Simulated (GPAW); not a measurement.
# The Pd L₃ edge of CuPd

CuPd, cubic, space group Pm3̄m (No. 221), a = 2.988 Å. The absorbing Pd atom has eight Cu at 2.59 Å and six Pd at 2.99 Å as nearest neighbours. GPAW gave the spectrum, with LDA and dipole transitions into the empty bands. One of the 16 atoms of the repeated cell carries a core hole, and the excited electron sits in the lowest empty state. The lines are broadened by a Gaussian of 2.25 eV full width that widens to 3.5 eV at 25 eV.

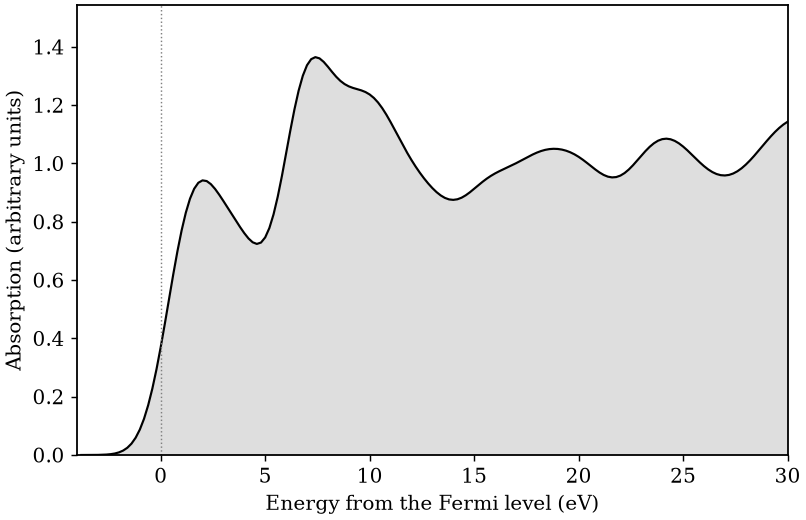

From a 2p level the dipole rule allows empty d and s states of the Pd atom; the d states dominate as a rule. The strongest maximum lies 7.4 eV above the Fermi level; further maxima stand at 2.1 eV, 18.8 eV and 24.2 eV (69 %, 77 % and 80 % of its height). Half of the greatest height is reached at 0.8 eV. Only the L₃ part is shown: the L₂ edge isn't added. With holes 6.0 Å apart the shape may not be converged with the size of the cell.

Values given without a source come from calculations.

Measured cost of the runs behind these results (GPAW, LDA, CuPd, cutoff 430 eV), all on 4 MPI ranks of Intel Xeon Platinum 8259CL at 2.50GHz (Skylake/Cascade Lake), shared host:

| run | atoms | k-mesh | spectrum's k-mesh | empty bands | core hole | wall time |
| --- | --- | --- | --- | --- | --- | --- |
| SCF | 2 | 8×8×8 | – | – | – | 10 s |
| core-level spectrum | 16 | 4×4×4 | 5×5×5 | 170 | XCH | 4.2 min |
